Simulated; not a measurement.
# TaC (Fm-3m): energy less the reference against volume, fitted and tested on a withheld row

The database entry behind the starting cell differs from later determinations by our own check (0.1 to 0.3 % short, probably kX units), so it need not match the best structure at ambient conditions.

System: TaC (Fm-3m), 1 C and 1 Ta in the cell. From the study “Phonons of TaC (Fm-3m) against volume”.

Method: DFT LDA, scalar-relativistic, plane waves, PAW; PAW set soft_1. Settings shared by all rows: cutoff 420 eV, 16×16×16 k-mesh. Spin-orbit coupling is left out, which can matter for the heavy elements here. The runs are without spin polarisation, although the cell has an odd electron count. The PAW files were made for PBE; the program adapts parts of them to the functional of the run, but their partial waves stay those of PBE, an approximation that was not tested in this session. Only the zone centre was solved, so an instability at another wavevector cannot show here.

Each row is one cell with its response, relaxed at fixed volume as far as symmetry leaves anything free; energies are extrapolated to zero smearing, and E0 is that at rest; shape and atoms are relaxed in each cell where symmetry leaves them free; all runs use 16×16×16 k points and Methfessel-Paxton smearing of 0.2 eV.

The table, with one value held back:

| volume (Å³/atom) | energy less the reference (meV/atom) |
| --- | --- |
| 9.6734 | 144.7 |
| 9.8884 | 89.2 |
| 10.103 | 48.4 |
| 10.318 | 20.8 |
| 10.533 | ? |
| 10.641 | 1.3 |
| 10.748 | 0.0 |
| 10.963 | 4.6 |
| 11.178 | 18.0 |
| 11.393 | 39.2 |

**Question.** What energy less the reference should the row at volume = 10.533 Å³/atom hold? Fit a suitable law to the other rows.

**Law.** Energy against volume follows the Birch–Murnaghan form, which is a polynomial in the Eulerian strain: third order, a cubic in t = (V/10.641)^(−2/3) − 1. In symbols, E = c0 + c1 t + c2 t² + c3 t³, with energy less the reference in meV/atom.

**Fit.** Least squares on 9 rows gives c0 = 1.2461, c1 = 368.441, c2 = 27545.4 and c3 = 2354.17.

| volume (Å³/atom) | t | computed | fit | computed − fit |
| --- | --- | --- | --- | --- |
| 9.6734 | 0.06562 | 144.7 | 144.70 | 0.00 |
| 9.8884 | 0.050117 | 89.2 | 89.19 | 0.01 |
| 10.103 | 0.035193 | 48.4 | 48.43 | -0.03 |
| 10.318 | 0.020762 | 20.8 | 20.79 | 0.01 |
| 10.641 | 0 | 1.3 | 1.25 | 0.05 |
| 10.748 | -0.006648 | 0.0 | 0.01 | -0.01 |
| 10.963 | -0.019678 | 4.6 | 4.64 | -0.04 |
| 11.178 | -0.032289 | 18.0 | 17.99 | 0.01 |
| 11.393 | -0.044502 | 39.2 | 39.19 | 0.01 |

The slope vanishes at t = -0.006694, so the minimum lies at V = 10.641 × (1 + t)^(−3/2) = 10.75 Å³/atom. There B = V d²E/dV² = (4/9)(1 + t)² (d²E/dt²) / V = 359 GPa.

**Prediction.** At volume = 10.533 Å³/atom, t = 0.006824, so the law predicts 5.04 meV/atom. The computed value is 5.0 meV/atom, within one unit of its last digit of the prediction. The row lies between fitted rows, so this is an interpolation. The miss is of the size of the rounding of the printed values.

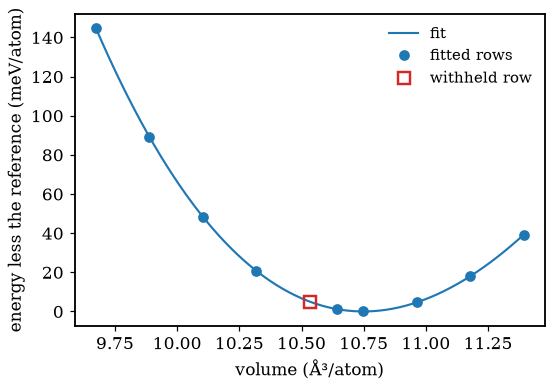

The rows, the fitted law and the withheld row.

Measured cost of this study's runs, whether or not they are used above (LDA, TaC, 2 atoms, k-mesh 16×16×16, cutoff 420 eV), all on 4 threads of AMD EPYC 7B13 (Zen 3), shared host:

| run | runs | wall time |
| --- | --- | --- |
| cell relaxation | 2 | 2.4 to 3.2 s each |
| DFPT phonons | 10 | 6.7 to 7.2 s each |
| SCF | 9 | 0.7 to 0.77 s each |

[Hosts, paths, dates, database ids (printed as entryN), source tags and the programs' standing remarks are cut or masked in the printed files.]
